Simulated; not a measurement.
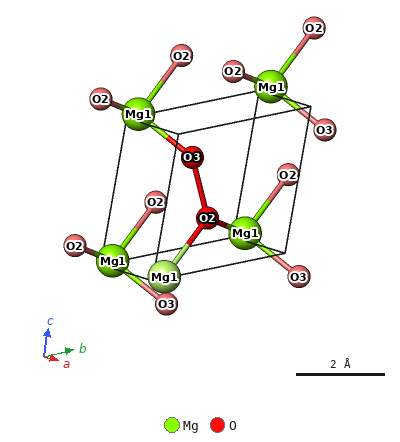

Figure 1. The starting structure (ball-and-stick view of the cell of the calculation, set on other vectors, seen slightly off an axis; neighbours outside the cell are drawn fainter; atoms are numbered from 1 in the order of the input). An atom can appear more than once, as a periodic image.

**Geometry relaxation of MgO2 (part 1 of 2)**

The run: geometry relaxation of MgO2 (P1, 3 atoms in the cell). Method and program: DFT r2SCAN, scalar-relativistic, plane waves, PAW, no spin polarisation.

The structure derives from a Materials Project entry. It belongs to a series of runs on one base structure; here: all O atoms moved 0.8 A in one direction; relaxed back. Figures and captions count atoms from 1; the log counts them from 0 in places.

Output
```
Engine: dft, x86_64-unknown-linux-gnu
Pseudopotentials: kind: paw
Pseudopotential: Mg, paw, valence charge 10, recommended cutoff 500 eV (meta_gga), Mg.paw
Pseudopotential: O, paw, valence charge 6, recommended cutoff 500 eV (meta_gga), O.paw
Functional definition: r2SCAN
  parameter k0 = 0.174
  parameter k1 = 0.065
  parameter a1 = 4.9479
  exchange = r2scan_x(k0 = k0, k1 = k1, a1 = a1)
  correlation = r2scan_c
Crystal: 3 atoms, lattice volume = 29.881 Å³
Basis set: ecut = 500 eV, 763 PW (Γ), exchange–correlation on 120×120×120 points (64 copies of the dense FFT grid, shifted against one another)
Bands: 15, of which v1, the nominal top of the filled ones, is band 11 counted from 1 (10 counted from 0)
Symmetry: 1 space group operations
Space group: P1 (ITA 1), of the structure as read, at distance tolerance 3.1e-5 Å
k-points: 868 of 1728 (time reversal used)
Non-local potential: Mg, projectors of the file, l = 0: 3, l = 1: 2, l = 2: 1
Non-local potential: O, projectors of the file, l = 0: 2, l = 1: 2, l = 2: 1
PAW form: soft (Blöchl's): semilocal exchange-correlation on the pseudo side does not see the compensation charge
PAW frozen core: Mg, regenerated for the run's functional (the file was generated under x = pbe(κ = 0.804, μ = 0.2195149727645171), c = pbe(β = 0.06672455060314922))
PAW frozen core: O, regenerated for the run's functional (the file was generated under x = pbe(κ = 0.804, μ = 0.2195149727645171), c = pbe(β = 0.06672455060314922))
PAW one-centre angular grid: Mg, 302 points (default); XC on 224 Gauss nodes
PAW one-centre angular grid: O, 302 points (default); XC on 160 Gauss nodes
Initial density: superposition of atomic densities (neutral atoms: chi_scale 0, normalization atom), corrected by the library's trained network
Initial wavefunctions: pseudopotential atomic-orbital guess
Functional: x = r2scan, c = r2scan; τ floored in thin density (d = 2e-4 eV/Å³)
SCF iter   1: F=—  HF=-3060.487812 eV  |F-HF|=—  |Δ(HF+E_count)|=         —  Δρ=1.37e-2  dr2=1.89e-2  dr2_τ=2.00e-1  ethr=1.77e-3  ⟨swp⟩=5.6  Hψ=71752  notcnv=0
preconditioner: auto → none  [insulator: Δε(μ)=3.144 eV  Ē_g=17.592 eV  σ=0.050 eV  W_gap=1.00  n_scr=8 (ndim 8)  ℏωp=25.4 eV  f_vac=0.041  D(μ)=0.00/eV (n_scr^D=0)  ε∞_Penn≈3.1]
SCF iter   2: F=—  HF=-3060.560210 eV  |F-HF|=—  |Δ(HF+E_count)|=   7.24e-2  Δρ=6.56e-3  dr2=4.03e-3  dr2_τ=5.03e-4  ethr=8.58e-5  ⟨swp⟩=2.1  Hψ=33070  notcnv=0
SCF iter   3: F=—  HF=-3060.560113 eV  |F-HF|=—  |Δ(HF+E_count)|=   9.73e-5  Δρ=3.50e-3  dr2=2.67e-3  dr2_τ=3.91e-4  ethr=1.83e-5  ⟨swp⟩=2.0  Hψ=21840  notcnv=0
SCF iter   4: F=—  HF=-3060.559487 eV  |F-HF|=—  |Δ(HF+E_count)|=   6.26e-4  Δρ=9.09e-4  dr2=9.18e-5  dr2_τ=1.86e-5  ethr=1.21e-5  ⟨swp⟩=2.0  Hψ=18017  notcnv=0
SCF iter   5: F=—  HF=-3060.559481 eV  |F-HF|=—  |Δ(HF+E_count)|=   6.03e-6  Δρ=1.79e-4  dr2=3.77e-6  dr2_τ=6.25e-7  ethr=4.17e-7  ⟨swp⟩=2.5  Hψ=18938  notcnv=0
SCF iter   6: F=—  HF=-3060.559482 eV  |F-HF|=—  |Δ(HF+E_count)|=   1.30e-6  Δρ=5.06e-5  dr2=2.23e-7  dr2_τ=5.27e-8  ethr=1.71e-8  ⟨swp⟩=2.7  Hψ=22100  notcnv=0
SCF iter   7: F=-3060.559483 eV  HF=-3060.559483 eV  |F-HF|=9.48e-10  |Δ(HF+E_count)|=   3.55e-7  Δρ=7.90e-6  dr2=6.50e-9  dr2_τ=1.81e-9  ethr=4.55e-10  ⟨swp⟩=5.0  Hψ=59203  notcnv=0
SCF 1 converged in 7 iterations: F = -3060.559483 eV  dr2 = 6.50e-9
  greatest PAW one-centre occupation: 1.000 electrons in one spin orbital (limit 2), on the Mg atom at site 0 (counted from 0), in its partial waves of l = 0
relax step   1: F+E_penalty+E_count = -3060.55948273 eV  Δ(F+E_penalty+E_count) = +0.000e0 eV  max|allowed force component| = 7.514e0 eV/Å  Δτ_max = 0.0000 Å  P = +46.038 GPa  Ω = 29.881 Å³  (7 SCF iters, dr2 threshold 1.00e-7 eV, accepted)
Crystal: 3 atoms, lattice volume = 30.321 Å³
Basis set: ecut = 500 eV, 771 PW (Γ), exchange–correlation on 120×120×120 points (64 copies of the dense FFT grid, shifted against one another)
Initial density: handed on by an earlier stage of this run
Initial wavefunctions: those handed on with the density
iter 1 solved again at ethr=2.71e-4 eV; its pass at ethr=3.10e-3 eV (dr2=5.97e-2 eV) is discarded
SCF iter   1: F=—  HF=-3061.840783 eV  |F-HF|=—  |Δ(HF+E_count)|=         —  Δρ=2.29e-2  dr2=5.99e-2  dr2_τ=1.82e-1  ethr=2.71e-4  ⟨swp⟩=1.0  Hψ=84469  notcnv=0
preconditioner: auto → none  [insulator: Δε(μ)=2.956 eV  Ē_g=17.339 eV  σ=0.050 eV  W_gap=1.00  n_scr=12 (ndim 8)  ℏωp=25.2 eV  f_vac=0.052  D(μ)=0.00/eV (n_scr^D=0)  ε∞_Penn≈3.1]
SCF iter   2: F=—  HF=-3061.877957 eV  |F-HF|=—  |Δ(HF+E_count)|=   3.72e-2  Δρ=9.95e-3  dr2=7.28e-3  dr2_τ=8.57e-4  ethr=2.71e-4  ⟨swp⟩=2.2  Hψ=21924  notcnv=0
SCF iter   3: F=—  HF=-3061.880901 eV  |F-HF|=—  |Δ(HF+E_count)|=   2.94e-3  Δρ=2.64e-3  dr2=9.42e-4  dr2_τ=1.86e-4  ethr=3.31e-5  ⟨swp⟩=3.0  Hψ=26040  notcnv=0
SCF iter   4: F=—  HF=-3061.881108 eV  |F-HF|=—  |Δ(HF+E_count)|=   2.07e-4  Δρ=1.48e-3  dr2=4.40e-4  dr2_τ=6.95e-5  ethr=4.28e-6  ⟨swp⟩=2.0  Hψ=19342  notcnv=0
SCF iter   5: F=—  HF=-3061.881039 eV  |F-HF|=—  |Δ(HF+E_count)|=   6.91e-5  Δρ=3.34e-4  dr2=1.10e-5  dr2_τ=1.89e-6  ethr=2.00e-6  ⟨swp⟩=2.3  Hψ=16886  notcnv=0
SCF iter   6: F=—  HF=-3061.881043 eV  |F-HF|=—  |Δ(HF+E_count)|=   4.83e-6  Δρ=9.91e-5  dr2=9.45e-7  dr2_τ=1.73e-7  ethr=4.99e-8  ⟨swp⟩=2.0  Hψ=17777  notcnv=0
SCF iter   7: F=-3061.881044 eV  HF=-3061.881044 eV  |F-HF|=2.23e-8  |Δ(HF+E_count)|=   6.22e-7  Δρ=1.70e-5  dr2=2.00e-8  dr2_τ=3.42e-9  ethr=1.36e-9  ⟨swp⟩=5.6  Hψ=60284  notcnv=0
SCF 2 converged in 7 iterations: F = -3061.881044 eV  dr2 = 2.00e-8
relax step   2: F+E_penalty+E_count = -3061.88104404 eV  Δ(F+E_penalty+E_count) = -1.322e0 eV  max|allowed force component| = 4.472e0 eV/Å  Δτ_max = 0.0526 Å  P = +25.334 GPa  Ω = 30.321 Å³  energy of the carried Pulay correction = -3.163e-4 eV  (7 SCF iters, dr2 threshold 3.00e-7 eV, accepted)
Crystal: 3 atoms, lattice volume = 29.069 Å³
Basis set: ecut = 500 eV, 739 PW (Γ), exchange–correlation on 120×120×120 points (64 copies of the dense FFT grid, shifted against one another)
iter 1 solved again at ethr=1.33e-3 eV; its pass at ethr=3.10e-3 eV (dr2=2.93e-1 eV) is discarded
SCF iter   1: F=—  HF=-3062.729992 eV  |F-HF|=—  |Δ(HF+E_count)|=         —  Δρ=5.57e-2  dr2=2.93e-1  dr2_τ=1.05e0  ethr=1.33e-3  ⟨swp⟩=1.0  Hψ=86591  notcnv=0
preconditioner: auto → none  [insulator: Δε(μ)=3.012 eV  Ē_g=17.748 eV  σ=0.050 eV  W_gap=1.00  n_scr=12 (ndim 8)  ℏωp=25.8 eV  f_vac=0.031  D(μ)=0.00/eV (n_scr^D=0)  ε∞_Penn≈3.1]
SCF iter   2: F=—  HF=-3062.859469 eV  |F-HF|=—  |Δ(HF+E_count)|=   1.29e-1  Δρ=2.66e-2  dr2=5.68e-2  dr2_τ=6.60e-3  ethr=1.33e-3  ⟨swp⟩=2.3  Hψ=21795  notcnv=0
SCF iter   3: F=—  HF=-3062.898166 eV  |F-HF|=—  |Δ(HF+E_count)|=   3.87e-2  Δρ=1.26e-2  dr2=3.13e-2  dr2_τ=4.80e-3  ethr=2.58e-4  ⟨swp⟩=2.1  Hψ=26089  notcnv=0
SCF iter   4: F=—  HF=-3062.892698 eV  |F-HF|=—  |Δ(HF+E_count)|=   5.47e-3  Δρ=3.03e-3  dr2=9.20e-4  dr2_τ=2.15e-4  ethr=1.42e-4  ⟨swp⟩=2.0  Hψ=20649  notcnv=0
SCF iter   5: F=—  HF=-3062.893123 eV  |F-HF|=—  |Δ(HF+E_count)|=   4.25e-4  Δρ=1.06e-3  dr2=6.76e-5  dr2_τ=1.37e-5  ethr=4.18e-6  ⟨swp⟩=2.1  Hψ=18375  notcnv=0
SCF iter   6: F=—  HF=-3062.893229 eV  |F-HF|=—  |Δ(HF+E_count)|=   1.06e-4  Δρ=1.75e-4  dr2=2.88e-6  dr2_τ=6.22e-7  ethr=3.07e-7  ⟨swp⟩=2.1  Hψ=22177  notcnv=0
SCF iter   7: F=-3062.893231 eV  HF=-3062.893231 eV  |F-HF|=4.17e-8  |Δ(HF+E_count)|=   2.06e-6  Δρ=2.31e-5  dr2=4.83e-8  dr2_τ=1.11e-8  ethr=1.36e-9  ⟨swp⟩=7.0  Hψ=69662  notcnv=0
SCF 3 converged in 7 iterations: F = -3062.893231 eV  dr2 = 4.83e-8
relax step   3: F+E_penalty+E_count = -3062.89323124 eV  Δ(F+E_penalty+E_count) = -1.012e0 eV  max|allowed force component| = 3.197e0 eV/Å  Δτ_max = 0.2000 Å  P = +16.928 GPa  Ω = 29.069 Å³  energy of the carried Pulay correction = +5.959e-4 eV  (7 SCF iters, dr2 threshold 3.00e-7 eV, accepted)
Crystal: 3 atoms, lattice volume = 28.924 Å³
Basis set: ecut = 500 eV, 731 PW (Γ), exchange–correlation on 120×120×120 points (64 copies of the dense FFT grid, shifted against one another)
iter 1 solved again at ethr=1.30e-3 eV; its pass at ethr=3.10e-3 eV (dr2=2.85e-1 eV) is discarded
SCF iter   1: F=—  HF=-3063.255321 eV  |F-HF|=—  |Δ(HF+E_count)|=         —  Δρ=5.51e-2  dr2=2.85e-1  dr2_τ=1.17e0  ethr=1.30e-3  ⟨swp⟩=1.0  Hψ=86257  notcnv=0
preconditioner: auto → none  [insulator: Δε(μ)=3.203 eV  Ē_g=17.937 eV  σ=0.050 eV  W_gap=1.00  n_scr=10 (ndim 8)  ℏωp=25.8 eV  f_vac=0.035  D(μ)=0.00/eV (n_scr^D=0)  ε∞_Penn≈3.1]
SCF iter   2: F=—  HF=-3063.524475 eV  |F-HF|=—  |Δ(HF+E_count)|=   2.69e-1  Δρ=2.57e-2  dr2=5.06e-2  dr2_τ=5.04e-3  ethr=1.29e-3  ⟨swp⟩=2.8  Hψ=23913  notcnv=0
SCF iter   3: F=—  HF=-3063.559945 eV  |F-HF|=—  |Δ(HF+E_count)|=   3.55e-2  Δρ=7.86e-3  dr2=1.21e-2  dr2_τ=1.71e-3  ethr=2.30e-4  ⟨swp⟩=2.1  Hψ=26126  notcnv=0
SCF iter   4: F=—  HF=-3063.557911 eV  |F-HF|=—  |Δ(HF+E_count)|=   2.03e-3  Δρ=2.64e-3  dr2=7.94e-4  dr2_τ=1.52e-4  ethr=5.52e-5  ⟨swp⟩=2.0  Hψ=20886  notcnv=0
SCF iter   5: F=—  HF=-3063.558220 eV  |F-HF|=—  |Δ(HF+E_count)|=   3.09e-4  Δρ=8.00e-4  dr2=4.07e-5  dr2_τ=7.91e-6  ethr=3.61e-6  ⟨swp⟩=2.4  Hψ=19187  notcnv=0
SCF iter   6: F=—  HF=-3063.558280 eV  |F-HF|=—  |Δ(HF+E_count)|=   5.92e-5  Δρ=1.53e-4  dr2=3.36e-6  dr2_τ=6.05e-7  ethr=1.85e-7  ⟨swp⟩=2.0  Hψ=22568  notcnv=0
SCF iter   7: F=-3063.558280 eV  HF=-3063.558280 eV  |F-HF|=2.86e-8  |Δ(HF+E_count)|=   7.91e-8  Δρ=2.37e-5  dr2=5.14e-8  dr2_τ=1.76e-8  ethr=1.36e-9  ⟨swp⟩=3.9  Hψ=59907  notcnv=0
SCF 4 converged in 7 iterations: F = -3063.558280 eV  dr2 = 5.14e-8
relax step   4: F+E_penalty+E_count = -3063.55827965 eV  Δ(F+E_penalty+E_count) = -6.650e-1 eV  max|allowed force component| = 1.212e0 eV/Å  Δτ_max = 0.2000 Å  P = +7.434 GPa  Ω = 28.924 Å³  energy of the carried Pulay correction = +7.044e-4 eV  (7 SCF iters, dr2 threshold 3.00e-7 eV, accepted)
Crystal: 3 atoms, lattice volume = 29.950 Å³
Basis set: ecut = 500 eV, 759 PW (Γ), exchange–correlation on 120×120×120 points (64 copies of the dense FFT grid, shifted against one another)
iter 1 solved again at ethr=5.93e-4 eV; its pass at ethr=3.10e-3 eV (dr2=1.31e-1 eV) is discarded
SCF iter   1: F=—  HF=-3063.583462 eV  |F-HF|=—  |Δ(HF+E_count)|=         —  Δρ=3.61e-2  dr2=1.30e-1  dr2_τ=5.03e-1  ethr=5.93e-4  ⟨swp⟩=1.0  Hψ=86233  notcnv=0
preconditioner: auto → none  [insulator: Δε(μ)=2.962 eV  Ē_g=17.729 eV  σ=0.050 eV  W_gap=1.00  n_scr=10 (ndim 8)  ℏωp=25.4 eV  f_vac=0.054  D(μ)=0.00/eV (n_scr^D=0)  ε∞_Penn≈3.1]
SCF iter   2: F=—  HF=-3063.712020 eV  |F-HF|=—  |Δ(HF+E_count)|=   1.29e-1  Δρ=1.64e-2  dr2=2.18e-2  dr2_τ=2.15e-3  ethr=5.93e-4  ⟨swp⟩=2.5  Hψ=22694  notcnv=0
SCF iter   3: F=—  HF=-3063.723710 eV  |F-HF|=—  |Δ(HF+E_count)|=   1.17e-2  Δρ=2.88e-3  dr2=1.05e-3  dr2_τ=1.76e-4  ethr=9.90e-5  ⟨swp⟩=2.0  Hψ=26115  notcnv=0
SCF iter   4: F=—  HF=-3063.724013 eV  |F-HF|=—  |Δ(HF+E_count)|=   3.03e-4  Δρ=1.54e-3  dr2=4.48e-4  dr2_τ=6.74e-5  ethr=4.77e-6  ⟨swp⟩=2.0  Hψ=19267  notcnv=0
SCF iter   5: F=—  HF=-3063.723975 eV  |F-HF|=—  |Δ(HF+E_count)|=   3.81e-5  Δρ=4.79e-4  dr2=3.26e-5  dr2_τ=5.71e-6  ethr=2.04e-6  ⟨swp⟩=2.2  Hψ=16679  notcnv=0
SCF iter   6: F=—  HF=-3063.723978 eV  |F-HF|=—  |Δ(HF+E_count)|=   2.87e-6  Δρ=1.57e-4  dr2=2.54e-6  dr2_τ=5.33e-7  ethr=1.48e-7  ⟨swp⟩=2.0  Hψ=17570  notcnv=0
SCF iter   7: F=-3063.723980 eV  HF=-3063.723979 eV  |F-HF|=3.04e-8  |Δ(HF+E_count)|=   1.54e-6  Δρ=3.06e-5  dr2=1.00e-7  dr2_τ=8.11e-9  ethr=1.36e-9  ⟨swp⟩=6.0  Hψ=63642  notcnv=0
SCF 5 converged in 7 iterations: F = -3063.723980 eV  dr2 = 1.00e-7
relax step   5: F+E_penalty+E_count = -3063.72397951 eV  Δ(F+E_penalty+E_count) = -1.657e-1 eV  max|allowed force component| = 2.552e-1 eV/Å  Δτ_max = 0.1167 Å  P = -0.776 GPa  Ω = 29.950 Å³  energy of the carried Pulay correction = -4.985e-5 eV  (7 SCF iters, dr2 threshold 3.00e-7 eV, accepted)
Crystal: 3 atoms, lattice volume = 29.885 Å³
iter 1 solved again at ethr=1.72e-5 eV; its pass at ethr=3.10e-3 eV (dr2=3.78e-3 eV) is discarded
SCF iter   1: F=—  HF=-3063.724085 eV  |F-HF|=—  |Δ(HF+E_count)|=         —  Δρ=7.41e-3  dr2=3.79e-3  dr2_τ=2.09e-2  ethr=1.72e-5  ⟨swp⟩=1.0  Hψ=80590  notcnv=0
preconditioner: auto → none  [insulator: Δε(μ)=3.203 eV  Ē_g=17.908 eV  σ=0.050 eV  W_gap=1.00  n_scr=8 (ndim 8)  ℏωp=25.4 eV  f_vac=0.040  D(μ)=0.00/eV (n_scr^D=0)  ε∞_Penn≈3.0]
SCF iter   2: F=—  HF=-3063.726126 eV  |F-HF|=—  |Δ(HF+E_count)|=   2.04e-3  Δρ=3.57e-3  dr2=7.27e-4  dr2_τ=8.66e-5  ethr=1.72e-5  ⟨swp⟩=2.0  Hψ=21700  notcnv=0
SCF iter   3: F=—  HF=-3063.726491 eV  |F-HF|=—  |Δ(HF+E_count)|=   3.65e-4  Δρ=9.03e-4  dr2=9.25e-5  dr2_τ=1.65e-5  ethr=3.30e-6  ⟨swp⟩=2.0  Hψ=19100  notcnv=0
SCF iter   4: F=—  HF=-3063.726490 eV  |F-HF|=—  |Δ(HF+E_count)|=   1.68e-6  Δρ=1.19e-4  dr2=2.32e-6  dr2_τ=6.36e-7  ethr=4.21e-7  ⟨swp⟩=2.0  Hψ=17772  notcnv=0
SCF iter   5: F=-3063.726490 eV  HF=-3063.726490 eV  |F-HF|=1.73e-8  |Δ(HF+E_count)|=   2.64e-7  Δρ=3.80e-5  dr2=1.97e-7  dr2_τ=4.01e-8  ethr=1.36e-9  ⟨swp⟩=6.0  Hψ=61079  notcnv=0
SCF 6 converged in 5 iterations: F = -3063.726490 eV  dr2 = 1.97e-7
relax step   6: F+E_penalty+E_count = -3063.72648985 eV  Δ(F+E_penalty+E_count) = -2.510e-3 eV  max|allowed force component| = 8.843e-2 eV/Å  Δτ_max = 0.0162 Å  P = +0.116 GPa  Ω = 29.885 Å³  energy of the carried Pulay correction = -2.920e-6 eV  (5 SCF iters, dr2 threshold 3.00e-7 eV, accepted)
iter 1 solved again at ethr=2.59e-7 eV; its pass at ethr=3.10e-3 eV (dr2=5.70e-5 eV) is discarded
```

Cost: the r2SCAN cell relaxation behind this (3 atoms in its input) needed 3.6 min (wall time) on 2 threads of virtual AMD Turin (Zen 5), with a peak memory of 1 GiB. Launch command: `dft run input.yaml --threads 2 --pin off --max-ram 5120MiB --backend cpu --events-out ev --progress --plain --runs-dir out`. The host was shared with other jobs. The program was a development build.
